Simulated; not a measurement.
# Single-point calculation, with input and output: C₂H₆AlB

C₂H₆AlB, computed with RKS B3LYP-D4/def2-TZVPP.

The geometry comes from this level: PBE0-D4/def2-TZVP.

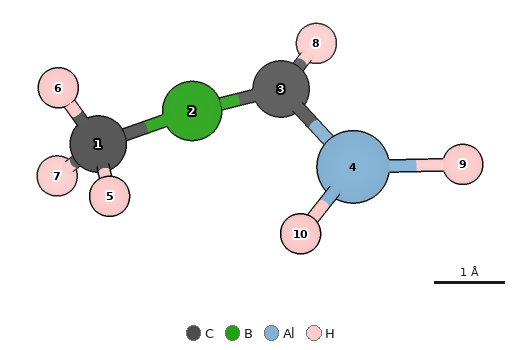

*The structure as given in the input (ball-and-stick view, seen at a tilt; atoms are numbered from 1 in the order of the input). Sticks mark near contacts.*

The input:
```yaml
crystal:
  periodic: [false, false, false]
  atoms:
    - {symbol: C, position_ang: [0.009984, -0.221371, -1.782943]}
    - {symbol: B, position_ang: [0.802405, -0.310194, -0.481048]}
    - {symbol: C, position_ang: [1.364693, -0.352790, 0.765144]}
    - {symbol: Al, position_ang: [-0.117289, 0.042548, 1.916009]}
    - {symbol: H, position_ang: [-1.031842, 0.018132, -1.544232]}
    - {symbol: H, position_ang: [0.389498, 0.565689, -2.438876]}
    - {symbol: H, position_ang: [0.015927, -1.167719, -2.329050]}
    - {symbol: H, position_ang: [2.332581, -0.533357, 1.206131]}
    - {symbol: H, position_ang: [0.077179, 0.101205, 3.488920]}
    - {symbol: H, position_ang: [-1.541546, 0.310626, 1.258031]}
basis:
  gaussian: {orbitals: def2-TZVPP}
hamiltonian: {xc: {name: B3LYP}, dispersion: d4}
```

Run on 2 threads of Arm Neoverse V1, 23 GiB of memory available, shared host.

Run as:
```bash
dft run in.yaml --threads 2 --pin off --events-out ev --progress --plain --max-ram 4352MiB
```

What the program printed:
```
Functional definition: B3LYP
  name "B3LYP"
  cite "Stephens, Devlin, Chabalowski & Frisch, J. Phys. Chem. 98, 11623 (1994) doi:10.1021/j100096a001"
  cite "Becke, Phys. Rev. A 38, 3098 (1988) doi:10.1103/PhysRevA.38.3098"
  cite "Lee, Yang & Parr, Phys. Rev. B 37, 785 (1988) doi:10.1103/PhysRevB.37.785"
  cite "Vosko, Wilk & Nusair, Can. J. Phys. 58, 1200 (1980) doi:10.1139/p80-159"
  parameter a0 = 0.2
  parameter ax = 0.72
  parameter ac = 0.81
  exchange = (1 - a0 - ax)*slater_x + ax*b88_x + a0*exact_x
  correlation = (1 - ac)*vwn_rpa_c + ac*lyp_c
1176 factors; their error is unknown
mean field evaluation 1: about -9432.9258 eV, gradient 7.6e1 eV
mean field evaluation 2: about -9416.7515 eV, gradient 9.5e1 eV
mean field evaluation 4: about -9446.1730 eV, gradient 8.1e0 eV
mean field evaluation 8: about -9446.3205 eV, gradient 4.0e-1 eV
mean field evaluation 16: about -9446.3208 eV, gradient 2.2e-5 eV
mean field -9446.32076628 eV, -347.1458852148 hartree, gradient 2.2e-5 eV, S^2 0.000000; 0 other end points of the search recorded, 0 dependent functions left out
reference -9446.32106056 eV, -347.1458960290 hartree; 18, 18 occupied and 201, 201 virtual orbitals, 1176 factors
Total energy: -9446.61633289 eV, -347.1567470874 hartree
```

Summary:

```tsv
quantity	value
outcome	converged
total energy	−9446.6163 eV
mean-field energy	−9446.3211 eV
dispersion energy	−0.2953 eV
SCF solution under orbital rotations	stable
wall time	3.1 s (CPU time 6 s)
peak memory	0.34 GiB
```
